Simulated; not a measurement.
# Structure of MoAs₂

MoAs₂, monoclinic, space group C2/m (No. 12); a = 9.144 Å, b = 3.327 Å, c = 7.763 Å and β = 119.2°. Cell and atoms were relaxed with PBE.

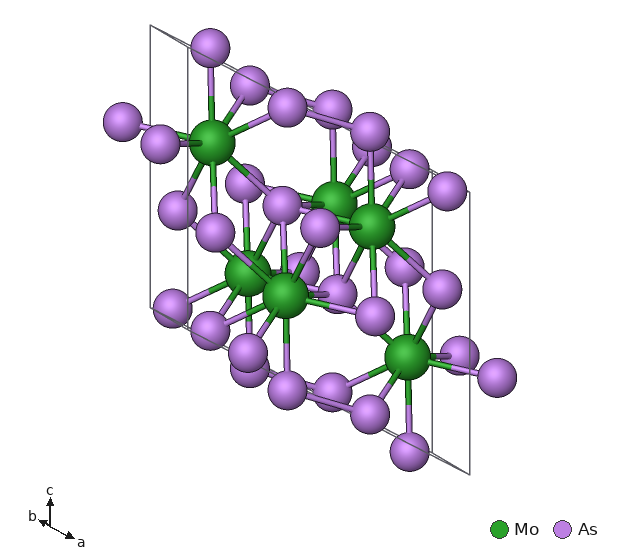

The frame is the conventional cell. Atoms beyond the cell are drawn where they complete the neighbours of those inside.

Around each Mo lie eight As, five at 2.59–2.63 Å and three at 2.72–2.75 Å. The bonds link all atoms into one three-dimensional net.

With 4 formula units in a cell of 206.2 Å³ the density is 7.92 g/cm³.

The run (cell relaxation, PBE, MoAs2, 6 atoms, k-mesh 13×13×6, cutoff 420 eV) took 6.8 min on 1 thread of Arm Neoverse V1, shared host.
